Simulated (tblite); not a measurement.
System: KNi₂S₂, space group I4/mmm (No. 139).

Starting cell:
```cif
data_structure
_symmetry_space_group_name_H-M 'P 1'
_symmetry_Int_Tables_number 1
_cell_length_a 6.9521
_cell_length_b 6.9521
_cell_length_c 6.9521
_cell_angle_alpha 148.356
_cell_angle_beta 148.356
_cell_angle_gamma 45.360
_cell_volume 92.19
loop_
_atom_site_label
_atom_site_type_symbol
_atom_site_fract_x
_atom_site_fract_y
_atom_site_fract_z
_atom_site_occupancy
Ni1 Ni 0.25000 0.75000 0.50000 1
Ni2 Ni 0.75000 0.25000 0.50000 1
K1 K 0.00000 0.00000 0.00000 1
S1 S 0.64000 0.64000 0.00000 1
S2 S 0.36000 0.36000 0.00000 1
```

Method: tight-binding or semiempirical theory, collinear spins; energies at scaled volumes of the given cell, shape and fractions fixed, counted from the fit's minimum, third-order Birch-Murnaghan fit (tblite 0.8.0). Level: GFN1-xTB, collinear spin.

k mesh 1×1×1; occupations Fermi–Dirac; smearing width 0.05 eV; potentials the method's own minimal valence basis; fixed cell moment 2 μB; program settings supercell 2,2,4.

Describe the result: the energy against volume. The volume takes the values 17.33, 17.70, 18.07, 18.44, 18.81, 19.17, 19.54 Å³/atom.

A third-order Birch–Murnaghan fit gives V0 = 19.23 Å³/atom, B0 = 45.1 GPa and B′ = 4.8. The energy is 32.13 meV/atom at volume 17.33 Å³/atom and 0.72 meV/atom at 19.54 Å³/atom; the lowest computed point is at volume 19.17 Å³/atom (−0.01 meV/atom), in a single well.

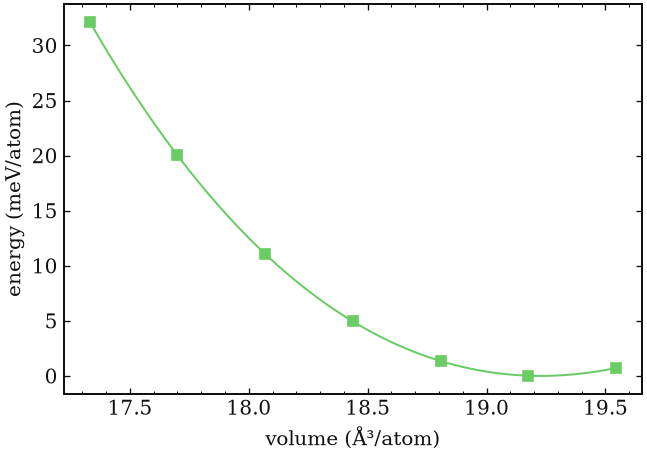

Caveats: gamma point supercell; shape and atomic fractions are frozen while scaling, which makes layered, chain and framework solids too stiff.

Cost: 8 timed runs behind this needed 11 to 83 s of wall time each (median 12 s), on one thread of Arm Neoverse V1. The hosts were shared with other jobs, which can slow a run.
